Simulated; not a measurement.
# Band structure of Ta₂CS₂

A single layer of Ta₂CS₂ with a hexagonal cell, 5.6 Å from its lowest to its highest nuclei; a = 3.288 Å in the plane. These bands were computed with PBE (a plane-wave cutoff of 420 eV and 9 × 9 × 1 k-points). Zero is the Fermi level.

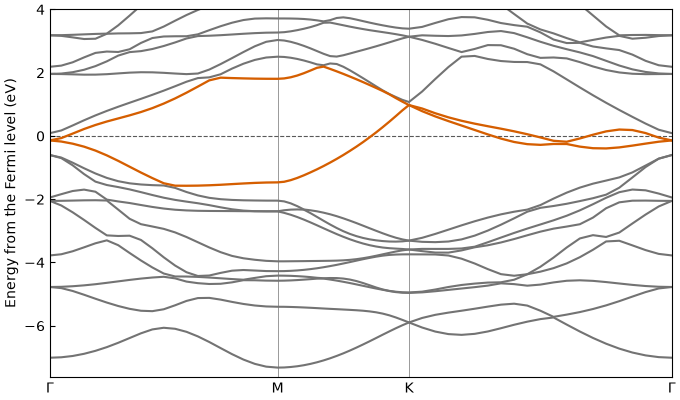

Two bands cross the Fermi level on these lines, so there is no gap. The lowest of them runs from −1.57 eV between M and Γ (about 40 % of the way from M) to 0.98 eV at K. Another, higher up, runs from −0.18 eV between Γ and K (about 40 % of the way from Γ) to 2.19 eV between M and K (about 35 % of the way from M). Spin–orbit coupling is left out.

Cost of the run (SCF and bands, PBE, Ta2CS2, 5 atoms, k-mesh 9×9×1, cutoff 420 eV): 0.98 s of wall time on 4 threads of AMD EPYC 9R45 (Zen 5), shared host.
